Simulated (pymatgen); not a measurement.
# Simulated X-ray powder pattern of CrBiO₃

CrBiO₃ is monoclinic, space group C2/c (No. 15). This is a computed pattern, not a measured one: kinematic X-ray intensities for X-rays of 0.4138 Å from 2° to 12°, with the atoms at rest and neutral spherical atoms. Lines under 1 % of the strongest are left out.

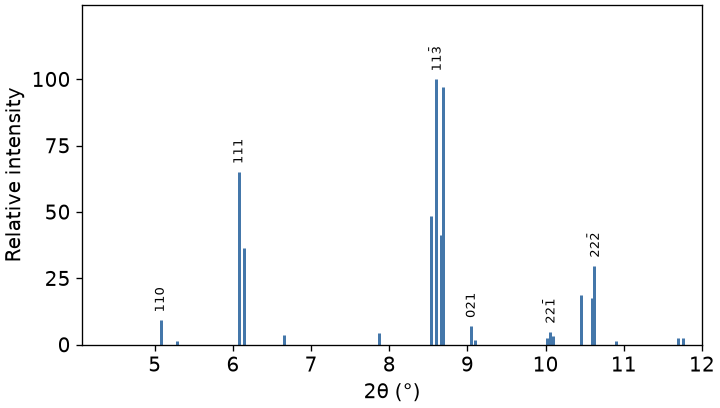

**Which spacing of lattice planes gives the strongest line?** d = λ / (2 sin θ) = 0.4138 / (2 × sin 4.300°) = 2.759 Å; the planes are (113̄).

**Where would the line at 6.14° stand with Mo Kα radiation (0.71073 Å)?** The spacing stays at 3.865 Å, so sin θ = 0.71073 / (2 × 3.865) = 0.0919 and 2θ = 10.5°.

Cost of the run (pymatgen, X-ray powder pattern, CrBiO3): 1.3 s of wall time on 1 thread of Arm Neoverse V2, shared host.
